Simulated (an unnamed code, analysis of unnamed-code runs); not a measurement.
# V_P (+2) in a 64-atom cell of BP (F-43m)

Wanted: the geometry of V_P at charge +2 in BP (F-43m), and the states that it brings. We take a cell of 64 host atoms with 1 P taken out.

Main program and level: unnamed code; plane-wave PAW DFT, r2SCAN; relaxation and single points of a defect supercell at fixed charge in a uniform background.

## Step 1: Set-up

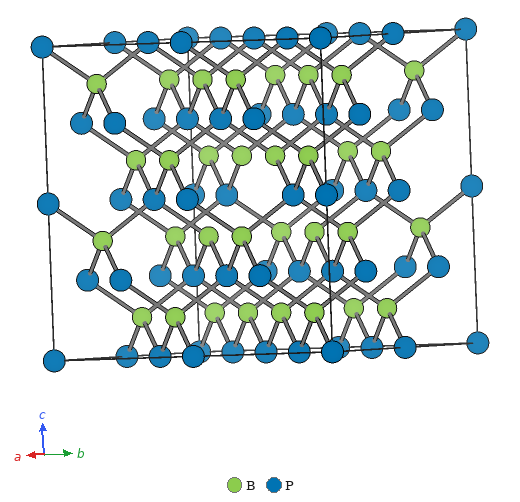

Start, viewed from a free direction; boron green, phosphorus blue. Bonds to atoms that aren't drawn are left out. Some periodic images of atoms are drawn too.

The cell holds 63 atoms: 32 B and 31 P. Its edges and angles: a = 9.073 Å, b = 9.073 Å, c = 9.073 Å, α = 90.0°, β = 90.0°, γ = 90.0°. It derives from BP (space group F-43m). Nearest the centre at fractional (0.375, 0.375, 0.375): B11 at 1.96 Å, B18 at 1.96 Å, B33 at 1.96 Å, B56 at 1.96 Å, P7 at 3.21 Å, P6 at 3.21 Å, P5 at 3.21 Å, P13 at 3.21 Å. The cell carries charge +2.

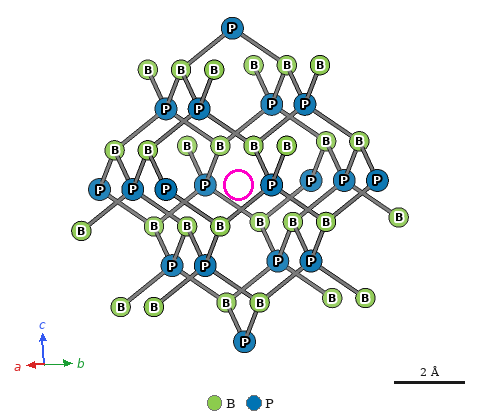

The atoms within 5 Å of the centre. A ring marks the centre wherever it is empty.

The host's dielectric constants go in as inputs: 9.30 for the electrons alone, 9.45 with the ions, computed on the host (DFPT, PBEsol, on the LDA cell), and a cell off the functional's own equilibrium shifts the ionic part.

The cell's shortest repeat is 9.1 Å.

Spin is on, and the cell's moment is fixed at 1 μB.

## Step 2: Relaxing the atoms, r2SCAN

Random displacements of about 0.05 Å break the site symmetry at the start, so that the relaxation can reach a distorted minimum if there is one. Forces are taken at the zone centre alone. The cell holds 2 electrons fewer than the neutral one, with a uniform background that keeps it neutral on the whole. The electron count is odd, so at least one spin is unpaired; this run locks the moment at 1 μB.

The input, qp2_M1.relax_smeared/input.yaml:

```yaml
crystal:
  lattice:
    - [9.07280782, 0.0, 0.0]
    - [0.0, 0.0, -9.07280782]
    - [0.0, 9.07280782, 0.0]
  atoms:
    - { symbol: B, position: [0.0, 0.0, 0.0] }
    - { symbol: B, position: [0.0, 0.25, 0.25] }
    - { symbol: B, position: [0.25, 0.0, 0.25] }
    - { symbol: B, position: [0.25, 0.25, 0.0] }
    - { symbol: P, position: [0.125, 0.125, 0.375] }
    - { symbol: P, position: [0.125, 0.375, 0.125] }
    - { symbol: P, position: [0.375, 0.125, 0.125] }
    - { symbol: B, position: [0.0, 0.0, 0.5] }
    - { symbol: B, position: [0.0, 0.25, 0.75] }
    - { symbol: B, position: [0.25, 0.0, 0.75] }
    - { symbol: B, position: [0.25, 0.25, 0.5] }
    - { symbol: P, position: [0.125, 0.125, 0.875] }
    - { symbol: P, position: [0.125, 0.375, 0.625] }
    - { symbol: P, position: [0.375, 0.125, 0.625] }
    - { symbol: P, position: [0.375, 0.375, 0.875] }
    - { symbol: B, position: [0.0, 0.5, 0.0] }
    - { symbol: B, position: [0.0, 0.75, 0.25] }
    - { symbol: B, position: [0.25, 0.5, 0.25] }
    - { symbol: B, position: [0.25, 0.75, 0.0] }
    - { symbol: P, position: [0.125, 0.625, 0.375] }
    - { symbol: P, position: [0.125, 0.875, 0.125] }
    - { symbol: P, position: [0.375, 0.625, 0.125] }
    - { symbol: P, position: [0.375, 0.875, 0.375] }
    - { symbol: B, position: [0.0, 0.5, 0.5] }
    - { symbol: B, position: [0.0, 0.75, 0.75] }
    - { symbol: B, position: [0.25, 0.5, 0.75] }
    - { symbol: B, position: [0.25, 0.75, 0.5] }
    - { symbol: P, position: [0.125, 0.625, 0.875] }
    - { symbol: P, position: [0.125, 0.875, 0.625] }
    - { symbol: P, position: [0.375, 0.625, 0.625] }
    - { symbol: P, position: [0.375, 0.875, 0.875] }
    - { symbol: B, position: [0.5, 0.0, 0.0] }
    - { symbol: B, position: [0.5, 0.25, 0.25] }
    - { symbol: B, position: [0.75, 0.0, 0.25] }
    - { symbol: B, position: [0.75, 0.25, 0.0] }
    - { symbol: P, position: [0.625, 0.125, 0.375] }
    - { symbol: P, position: [0.625, 0.375, 0.125] }
    - { symbol: P, position: [0.875, 0.125, 0.125] }
    - { symbol: P, position: [0.875, 0.375, 0.375] }
    - { symbol: B, position: [0.5, 0.0, 0.5] }
    - { symbol: B, position: [0.5, 0.25, 0.75] }
    - { symbol: B, position: [0.75, 0.0, 0.75] }
    - { symbol: B, position: [0.75, 0.25, 0.5] }
    - { symbol: P, position: [0.625, 0.125, 0.875] }
    - { symbol: P, position: [0.625, 0.375, 0.625] }
    - { symbol: P, position: [0.875, 0.125, 0.625] }
    - { symbol: P, position: [0.875, 0.375, 0.875] }
    - { symbol: B, position: [0.5, 0.5, 0.0] }
    - { symbol: B, position: [0.5, 0.75, 0.25] }
    - { symbol: B, position: [0.75, 0.5, 0.25] }
    - { symbol: B, position: [0.75, 0.75, 0.0] }
    - { symbol: P, position: [0.625, 0.625, 0.375] }
    - { symbol: P, position: [0.625, 0.875, 0.125] }
    - { symbol: P, position: [0.875, 0.625, 0.125] }
    - { symbol: P, position: [0.875, 0.875, 0.375] }
    - { symbol: B, position: [0.5, 0.5, 0.5] }
    - { symbol: B, position: [0.5, 0.75, 0.75] }
    - { symbol: B, position: [0.75, 0.5, 0.75] }
    - { symbol: B, position: [0.75, 0.75, 0.5] }
    - { symbol: P, position: [0.625, 0.625, 0.875] }
    - { symbol: P, position: [0.625, 0.875, 0.625] }
    - { symbol: P, position: [0.875, 0.625, 0.625] }
    - { symbol: P, position: [0.875, 0.875, 0.875] }
  host:
    repeats: [2, 2, 2]
    atoms:
      - { symbol: B, position: [0.0, 0.0, 0.0] }
      - { symbol: B, position: [0.0, 0.5, 0.5] }
      # ... 6 more atoms of the perfect host
total_charge: 2
basis:
  ecutwfc: 500
  xc_grid: 2
hamiltonian:
  xc: r2scan
kpoints:
  mp_grid: { grid: [1, 1, 1] }
magnetization:
  spin_polarized: true
  initial_magnetization: 1
  spin_locking: { lock_magnetization: hard }
scf:
  occupations: { method: fermi_dirac, width: 0.01 }
  max_iter: 60
output:
  forces: true
  charged_corrections:
    epsilon: 9.3
    static_epsilon: 9.45
    defect_position: [0.375, 0.375, 0.375]
relax:
  f_tol: 0.01
  max_steps: 80
  random_displacement: { amplitude: 0.05, seed: 5149 }
checkpoint:
  write: "../qp2_M1.relax_smeared.run"
  compress: false
  write_wavefunctions: true
  write_every: 100000
```

Run with:

```
> dft run input.yaml --threads 4 --pin off --max-ram 7536MiB --backend cpu --events-out ev --progress --plain --runs-dir out
```

Numbers of over 12 decimals in the logs are rounded to 6 here.

Log:

```text
[... repeated set-up lines and file paths are left out, and long positions are rounded to six places ...]
Warning: This run holds its total moment fixed (magnetization.spin_locking.lock_magnetization: hard) and mixes its density by anderson or broyden (scf.mixing.algorithm, typed or taken by auto). [...]
Engine: dft, aarch64-unknown-linux-gnu
Pseudopotentials: kind: paw
Pseudopotential: B, paw, valence charge 3, recommended cutoff 500 eV (meta_gga), B.paw
Pseudopotential: P, paw, valence charge 5, recommended cutoff 500 eV (meta_gga), P.paw
Functional definition: r2SCAN
  parameter k0 = 0.174
  parameter k1 = 0.065
  parameter a1 = 4.9479
  exchange = r2scan_x(k0 = k0, k1 = k1, a1 = a1)
  correlation = r2scan_c
Crystal: 63 atoms, lattice volume = 746.836 Å³
Basis set: ecut = 500 eV, 18949 PW (Γ), exchange–correlation on 144×144×144 points (8 copies of the dense FFT grid, shifted against one another)
Bands: 188, of which v1, the nominal top of the filled ones, is band 125 counted from 1 (124 counted from 0)
Symmetry: 1 space group operations
k-points: 1
Non-local potential: B, projectors of the file, l = 0: 2, l = 1: 2, l = 2: 1
Non-local potential: P, projectors of the file, l = 0: 2, l = 1: 2, l = 2: 2
PAW form: soft (Blöchl's): semilocal exchange-correlation on the pseudo side does not see the compensation charge
PAW frozen core: B, regenerated for the run's functional (the file was generated under x = pbe(κ = 0.804, μ = 0.219515), c = pbe(β = 0.066725))
PAW frozen core: P, regenerated for the run's functional (the file was generated under x = pbe(κ = 0.804, μ = 0.219515), c = pbe(β = 0.066725))
PAW one-centre angular grid: B, 302 points (default); XC on 160 Gauss nodes
PAW one-centre angular grid: P, 302 points (default); XC on 160 Gauss nodes
Initial density: superposition of atomic densities (chi_scale 0.1, normalization cell)
Starting moments: Σ|m| = 1 μB on 63 of 63 sites
Initial wavefunctions: pseudopotential atomic-orbital guess
Functional: x = r2scan, c = r2scan; τ floored in thin density (d = 2e-4 eV/Å³)
SCF iter   1: F=—  HF=-28592.492626 eV  |F-HF|=—  |Δ(HF+E_count)|=         —  Δρ=4.37e-2 (↑4.37e-2 ↓4.29e-2)  dr2=5.90e1  dr2_τ=1.57e0  dr2_m=7.66e-3  M=1.000 μB ∫|m|=1.006 μB  β_m=1.20  ethr=3.10e-3  ⟨swp⟩=7.0  Hψ=1914  notcnv=0  defer=46
preconditioner: auto → Resta (q_TF=auto, 2.272 Å⁻¹)  ε∞=4.5  [insulator: Δε(μ)=0.063 eV  Ē_g=11.435 eV  σ=0.010 eV  W_gap=0.92  n_scr=146 (ndim 8)  ℏωp=21.4 eV  f_vac=0.000  D(μ)=7.91/eV (n_scr^D=26)  ε∞_Penn≈4.5]
spin=Collinear: Resta preconditioning applied to the charge; magnetization (m = ρ↑ − ρ↓) channel mixes plain (no charge-response kernel on spin).
SCF iter   2: F=—  HF=-28583.976650 eV  |F-HF|=—  |Δ(HF+E_count)|=    8.52e0  Δρ=3.01e-2 (↑3.01e-2 ↓3.00e-2)  dr2=2.67e1  dr2_τ=4.84e-2  dr2_m=4.05e-4  M=1.000 μB ∫|m|=1.188 μB  β_m=1.20  ethr=3.10e-3  ⟨swp⟩=2.0  Hψ=620  notcnv=0  defer=114  κ⁻¹=1.0e0(r=1)
SCF iter   3: F=—  HF=-28580.003612 eV  |F-HF|=—  |Δ(HF+E_count)|=    3.97e0  Δρ=1.03e-2 (↑1.02e-2 ↓1.03e-2)  dr2=2.96e0  dr2_τ=1.05e-2  dr2_m=7.41e-4  M=1.000 μB ∫|m|=1.319 μB  β_m=1.20  ethr=3.10e-3  ⟨swp⟩=3.0  Hψ=530  notcnv=0  defer=114  κ⁻¹=5.2e-2(r=2)
SCF iter   4: F=—  HF=-28579.927268 eV  |F-HF|=—  |Δ(HF+E_count)|=   7.63e-2  Δρ=5.19e-3 (↑5.19e-3 ↓5.17e-3)  dr2=8.59e-1  dr2_τ=2.00e-3  dr2_m=6.68e-5  M=1.000 μB ∫|m|=1.269 μB  β_m=1.20  ethr=1.19e-3  ⟨swp⟩=2.0  Hψ=446  notcnv=0  defer=114  κ⁻¹=9.0e-3(r=3)
SCF iter   5: F=—  HF=-28579.890286 eV  |F-HF|=—  |Δ(HF+E_count)|=   3.70e-2  Δρ=1.14e-3 (↑1.11e-3 ↓1.14e-3)  dr2=3.66e-2  dr2_τ=6.98e-4  dr2_m=1.52e-4  M=1.000 μB ∫|m|=1.246 μB  β_m=1.20  ethr=3.45e-4  ⟨swp⟩=3.0  Hψ=442  notcnv=0  defer=114  κ⁻¹=1.8e-4(r=4)
SCF iter   6: F=—  HF=-28579.897041 eV  |F-HF|=—  |Δ(HF+E_count)|=   6.75e-3  Δρ=6.50e-4 (↑6.50e-4 ↓6.23e-4)  dr2=8.74e-3  dr2_τ=1.33e-4  dr2_m=3.58e-5  M=1.000 μB ∫|m|=1.284 μB  β_m=1.20  ethr=1.47e-5  ⟨swp⟩=3.5  Hψ=497  notcnv=0  defer=114  κ⁻¹=6.7e-5(r=5)
SCF iter   7: F=—  HF=-28579.900073 eV  |F-HF|=—  |Δ(HF+E_count)|=   3.03e-3  Δρ=3.95e-4 (↑3.95e-4 ↓3.94e-4)  dr2=2.37e-3  dr2_τ=7.55e-5  dr2_m=2.09e-6  M=1.000 μB ∫|m|=1.272 μB  β_m=1.20  ethr=3.51e-6  ⟨swp⟩=2.5  Hψ=543  notcnv=0  defer=114  κ⁻¹=2.4e-5(r=6)
SCF iter   8: F=—  HF=-28579.901959 eV  |F-HF|=—  |Δ(HF+E_count)|=   1.89e-3  Δρ=6.53e-5 (↑6.23e-5 ↓6.53e-5)  dr2=9.40e-5  dr2_τ=1.09e-6  dr2_m=2.43e-6  M=1.000 μB ∫|m|=1.264 μB  β_m=1.20  ethr=9.51e-7  ⟨swp⟩=2.0  Hψ=605  notcnv=0  defer=114  κ⁻¹=2.7e-6(r=7)
SCF iter   9: F=—  HF=-28579.902008 eV  |F-HF|=—  |Δ(HF+E_count)|=   4.94e-5  Δρ=2.83e-5 (↑2.76e-5 ↓2.83e-5)  dr2=1.86e-5  dr2_τ=4.78e-7  dr2_m=2.97e-7  M=1.000 μB ∫|m|=1.266 μB  β_m=1.20  ethr=3.77e-8  ⟨swp⟩=2.0  Hψ=448  notcnv=0  defer=114  κ⁻¹=4.4e-7(r=8)
SCF iter  10: F=—  HF=-28579.901998 eV  |F-HF|=—  |Δ(HF+E_count)|=   1.04e-5  Δρ=1.31e-5 (↑1.31e-5 ↓1.25e-5)  dr2=3.23e-6  dr2_τ=1.23e-7  dr2_m=1.11e-7  M=1.000 μB ∫|m|=1.267 μB  β_m=1.20  ethr=7.48e-9  ⟨swp⟩=2.5  Hψ=513  notcnv=0  defer=114  κ⁻¹=1.6e-7(r=8)
SCF iter  11: F=—  HF=-28579.901996 eV  |F-HF|=—  |Δ(HF+E_count)|=   1.46e-6  Δρ=5.06e-6 (↑4.94e-6 ↓5.06e-6)  dr2=5.55e-7  dr2_τ=2.02e-8  dr2_m=2.04e-8  M=1.000 μB ∫|m|=1.266 μB  β_m=1.20  ethr=1.00e-9  ⟨swp⟩=4.0  Hψ=970  notcnv=0  κ⁻¹=3.7e-7(r=8)
SCF iter  12: F=-28579.901997 eV  HF=-28579.901996 eV  |F-HF|=3.80e-8  |Δ(HF+E_count)|=   9.30e-8  Δρ=2.78e-6 (↑2.44e-6 ↓2.78e-6)  dr2=1.89e-7  dr2_τ=3.21e-9  dr2_m=3.15e-9  M=1.000 μB ∫|m|=1.266 μB  ethr=2.23e-10  ⟨swp⟩=3.5  Hψ=839  notcnv=0
SCF 1 converged in 12 iterations: F = -28579.901997 eV  dr2 = 1.89e-7
  greatest PAW one-centre occupation: 0.774 electrons in one spin orbital (limit 2), on the P atom at site 54 (counted from 0), in its partial waves of l = 0
relax step   1: F+E_penalty+E_count = -28579.90199653 eV  Δ(F+E_penalty+E_count) = +0.000e0 eV  max|allowed force component| = 2.015e0 eV/Å  Δτ_max = 0.0000 Å  (12 SCF iters, dr2 threshold 2.50e-6 eV, accepted)
[... the SCF cycles and remarks between the steps are left out from here to the last step ...]
relax step   2: F+E_penalty+E_count = -28581.70793335 eV  Δ(F+E_penalty+E_count) = -1.806e0 eV  max|allowed force component| = 9.555e-1 eV/Å  Δτ_max = 0.1373 Å  (8 SCF iters, dr2 threshold 1.00e-4 eV, accepted)
relax step   3: F+E_penalty+E_count = -28582.32800163 eV  Δ(F+E_penalty+E_count) = -6.201e-1 eV  max|allowed force component| = 2.314e-1 eV/Å  Δτ_max = 0.1490 Å  (8 SCF iters, dr2 threshold 5.71e-5 eV, accepted)
relax step   4: F+E_penalty+E_count = -28582.32665610 eV  Δ(F+E_penalty+E_count) = +1.346e-3 eV  max|allowed force component| = 2.297e-1 eV/Å  Δτ_max = 0.0397 Å  (9 SCF iters, dr2 threshold 3.35e-6 eV, rejected (line search))
relax step   5: F+E_penalty+E_count = -28582.35852761 eV  Δ(F+E_penalty+E_count) = -3.053e-2 eV  max|allowed force component| = 5.261e-2 eV/Å  Δτ_max = 0.0193 Å  (10 SCF iters, accepted)
relax step   6: F+E_penalty+E_count = -28582.36086236 eV  Δ(F+E_penalty+E_count) = -2.335e-3 eV  max|allowed force component| = 1.006e-2 eV/Å  Δτ_max = 0.0135 Å  (8 SCF iters, dr2 threshold 1.73e-7 eV, accepted)
relax step   7: F+E_penalty+E_count = -28582.36094774 eV  Δ(F+E_penalty+E_count) = -8.538e-5 eV  max|allowed force component| = 4.598e-3 eV/Å  Δτ_max = 0.0015 Å  (6 SCF iters, accepted)
SCF iter   1: F=—  HF=-28582.360391 eV  |F-HF|=—  |Δ(HF+E_count)|=         —  Δρ=1.95e-5 (↑1.95e-5 ↓1.95e-5)  dr2=1.03e-5  dr2_τ=1.02e-6  dr2_m=1.50e-8  M=1.000 μB ∫|m|=1.284 μB  β_m=1.20  ethr=4.67e-8  ⟨swp⟩=4.0  Hψ=883  notcnv=0  defer=109
SCF iter   2: F=—  HF=-28582.360960 eV  |F-HF|=—  |Δ(HF+E_count)|=   5.69e-4  Δρ=1.39e-5 (↑1.38e-5 ↓1.39e-5)  dr2=4.17e-6  dr2_τ=9.88e-9  dr2_m=1.24e-9  M=1.000 μB ∫|m|=1.284 μB  β_m=1.20  ethr=4.14e-9  ⟨swp⟩=2.0  Hψ=441  notcnv=0  defer=109  κ⁻¹=1.0e0(r=1)
SCF iter   3: F=—  HF=-28582.360960 eV  |F-HF|=—  |Δ(HF+E_count)|=   1.91e-7  Δρ=6.82e-6 (↑6.82e-6 ↓6.82e-6)  dr2=8.37e-7  dr2_τ=2.53e-9  dr2_m=2.77e-10  M=1.000 μB ∫|m|=1.284 μB  β_m=1.20  ethr=1.67e-9  ⟨swp⟩=2.0  Hψ=338  notcnv=0  defer=109  κ⁻¹=1.3e-1(r=2)
SCF iter   4: F=—  HF=-28582.360960 eV  |F-HF|=—  |Δ(HF+E_count)|=   4.73e-8  Δρ=2.62e-6 (↑2.62e-6 ↓2.60e-6)  dr2=1.56e-7  dr2_τ=3.62e-10  dr2_m=1.98e-10  M=1.000 μB ∫|m|=1.284 μB  β_m=1.20  ethr=3.36e-10  ⟨swp⟩=2.0  Hψ=356  notcnv=0  defer=109  κ⁻¹=1.3e-2(r=3)
SCF iter   5: F=-28582.360960 eV  HF=-28582.360960 eV  |F-HF|=1.58e-9  |Δ(HF+E_count)|=   2.91e-8  Δρ=5.67e-7 (↑5.61e-7 ↓5.67e-7)  dr2=1.06e-8  dr2_τ=3.27e-11  dr2_m=7.02e-11  M=1.000 μB ∫|m|=1.284 μB  ethr=4.02e-11  ⟨swp⟩=4.0  Hψ=971  notcnv=0
SCF 8 converged in 5 iterations: F = -28582.360960 eV  dr2 = 1.06e-8
relax step   8: F+E_penalty+E_count = -28582.36095997 eV  Δ(F+E_penalty+E_count) = -1.223e-5 eV  max|allowed force component| = 9.556e-4 eV/Å  Δτ_max = 0.0006 Å  (5 SCF iters, accepted)
NSCF: frozen V_eff on 1 k-points
the band table was solved once a step of the walk had ended and its energy, with any forces and stress, was formed, with the checks that follow a solve (1986 applications of the Hamiltonian). They found nothing against the state; [...]
iter 1 solved again at ethr=4.25e-12 eV; its pass at ethr=3.10e-3 eV (dr2=1.06e-8 eV) is discarded
SCF iter   1: F=—  HF=-28582.360960 eV  |F-HF|=—  |Δ(HF+E_count)|=         —  Δρ=5.68e-7 (↑5.62e-7 ↓5.68e-7)  dr2=1.06e-8  dr2_τ=3.27e-11  dr2_m=7.08e-11  M=1.000 μB ∫|m|=1.284 μB  β_m=1.20  ethr=4.25e-12  ⟨swp⟩=1.0  Hψ=1050  notcnv=0
SCF iter   2: F=-28582.360960 eV  HF=-28582.360960 eV  |F-HF|=1.96e-10  |Δ(HF+E_count)|=  7.57e-10  Δρ=4.18e-7 (↑4.18e-7 ↓4.16e-7)  dr2=5.13e-9  dr2_τ=1.47e-11  dr2_m=1.07e-11  M=1.000 μB ∫|m|=1.284 μB  ethr=4.25e-12  ⟨swp⟩=2.5  Hψ=634  notcnv=0
SCF 9 converged in 2 iterations: F = -28582.360960 eV  dr2 = 5.13e-9
NSCF: frozen V_eff on 1 k-points
the band table was solved once a step of the walk had ended and its energy, with any forces and stress, was formed, with the checks that follow a solve (1444 applications of the Hamiltonian). They found nothing against the state; [...]
SCF converged after 2 iterations
Stability not checked: this state was not tested for a lower state beside it, because the mixer in use, unlike msr1, does not test its closes by its own steps (another_mixer; see scf.mixing.algorithm and scf.lower_state_search)
Magnetization: 1.0000 μB (125.0000 up, 124.0000 down)
Absolute magnetization: 1.2874 μB (∫|ρ↑−ρ↓|, with the PAW one-centre terms)
Spin contamination: 0.0097 ħ² per cell (⟨S²⟩ above its minimum at these occupations)
Per-site moments (μB) at R_I (Å): [(0.012953, 0.808618), (0.012605, 0.805439), (0.012599, 0.805456), [... 60 left out ...]
Free energy (F): -28582.360960 eV
Harris-Foulkes:  -28582.360960 eV  (|F-HF|=1.96e-10)
Internal energy: -28582.360957 eV  (E = F + TS)
E sigma→0 (E₀):  -28582.360959 eV
Entropy (-TS):   -0.000003 eV (-0.000 meV/atom)
Fermi energy:    8.732642 (↑ 9.493853, ↓ 8.700379) eV
--- Per-component energies (eV) ---
  E_band       = 526.477108
  E_kinetic    = 3783.233980
  E_local      = -2394.517369  (includes V_loc(G=0)·N_el)
  E_nonlocal   = 1375.412394
  E_hartree    = 648.519200
  E_xc         = -2829.974730
  E_vxc        = -3356.870138  (∫ρ·V_xc dr)
  E_paw        = -20409.745632  (= ΣΔE_a)
  E_vpaw       = -331.057681  (= ΣTr[D̂ρ^β])
  E_aug_tail   = -0.000032  (compensation charges beyond the density's cutoff)
  E_vtau       = 153.237972  (kinetic-family band-sum trace: ∫τ·v_τ [+ j·A + Jᵃ·Aᵃ] dr)
  E_ewald      = -8751.882515
  E_core_change = -3.406253  (= ΣΔE_core)
  E_smearing   = -0.000003  (= −TS)
  E_closure    = 0.000000  (closes the sum)
  E_deformation_potential = 31.866251  (in the stress; not in F)
  Σ components = -28582.360960   (vs F -28582.360960, Δ=0.00e0)
--- Forces (eV/Å), atoms counted from 1 ---
  atom   1  B      0.00015695    -0.00004440     0.00048093
  atom   2  B      0.00039364    -0.00034014     0.00005582
  [... 2 atoms left out ...]
  atom   5  P     -0.00064109    -0.00004775     0.00030400
  atom   6  P     -0.00040801    -0.00015366     0.00054040
  [... 4 atoms left out ...]
  atom  11  B      0.00054701     0.00031408     0.00027294
  [... 1 atom left out ...]
  atom  13  P     -0.00081458     0.00000682     0.00019003
  atom  14  P     -0.00096820     0.00029993    -0.00004401
  [... 3 atoms left out ...]
  atom  18  B     -0.00004001    -0.00018986    -0.00030437
  [... 3 atoms left out ...]
  atom  22  P     -0.00036851    -0.00018665    -0.00041929
  [... 7 atoms left out ...]
  atom  30  P     -0.00018701    -0.00029230    -0.00044011
  [... 2 atoms left out ...]
  atom  33  B      0.00036759     0.00021982     0.00021473
  [... 22 atoms left out ...]
  atom  56  B      0.00016429     0.00029943    -0.00019898
  [... 7 atoms left out ...]
  max |Σ_I F_I| component: 4.12e-3 eV/Å
--- Charged-cell corrections in eV (Makov–Payne, q = +2.000 e, ε = 9.450) ---
  F (periodic)     = -28582.360960  (uncorrected; the corrections below are reported, never added to it)
  E_corr1          = +0.953044  (monopole, q²α_M/2εL)
  F Makov-Payne    = -28581.407916  (F + E_corr1; no measured alignment; for a localised charge, not one spread in a band: unchecked)
  no potential alignment in this run, which stands beside a crystal: run the host's input off dft write-host-input, and read the two finished runs by dft place-levels (neither reads a slab, a wire or a sheet, whose cell leaves a vacuum)
--- Band table (eV) ---
  k-point 0 ↑: bands = ["-7.2591", "-5.7730", "-5.7730", "-5.7655", [... 180 left out ...] "15.7835", "15.8961", "15.8961", "15.9163"]
  k-point 0 ↓: bands = ["-7.2411", "-5.7553", "-5.7553", "-5.7418", [... 180 left out ...] "15.8055", "15.9160", "15.9161", "15.9291"]
--- Relaxed structure (8 steps of the walk, 7 accepted, 0 SCFs on fresh bases) ---
  F+E_penalty+E_count = -28582.36095997 eV   max|allowed force component| = 9.556e-4 eV/Å
  atoms:
    - { symbol: B, position: [0.000409, 0.000294, -0.000386] }
    - { symbol: B, position: [-0.000257, 0.250359, 0.249676] }
    [... 2 atoms left out ...]
    - { symbol: P, position: [0.125165, 0.125049, 0.371890] }
    - { symbol: P, position: [0.125166, 0.372574, 0.124367] }
    [... 4 atoms left out ...]
    - { symbol: B, position: [0.236743, 0.236631, 0.511705] }
    [... 1 atom left out ...]
    - { symbol: P, position: [0.125353, 0.375804, 0.622648] }
    - { symbol: P, position: [0.375922, 0.125233, 0.622643] }
    [... 3 atoms left out ...]
    - { symbol: B, position: [0.236751, 0.512382, 0.235954] }
    [... 3 atoms left out ...]
    - { symbol: P, position: [0.375923, 0.623323, 0.124555] }
    [... 7 atoms left out ...]
    - { symbol: P, position: [0.372607, 0.624081, 0.623405] }
    [... 2 atoms left out ...]
    - { symbol: B, position: [0.512501, 0.236633, 0.235945] }
    [... 22 atoms left out ...]
    - { symbol: B, position: [0.513094, 0.512973, 0.512295] }
    [... 7 atoms left out ...]
```

Run time: 1.8 min. Hardware: 4 threads of Arm Neoverse V2, shared host; peak memory 1.6 GiB.

(Continued in part 2 of 2.)

[Logs are printed without paths, hosts, clocks, repeated set-up lines and the standing remarks that a program may print on its own settings, such as how far it seeks lower states.]

[Hosts, paths, dates, database ids (printed as entryN), source tags and the programs' standing remarks are cut or masked in the printed files.]

[A defect's name tells the site on which it was built; relaxed atoms can leave that site.]

[For some hosts the program warned that the k-mesh of the response run may be too coarse for force constants and the static dielectric constant; such warnings are not shown here.]
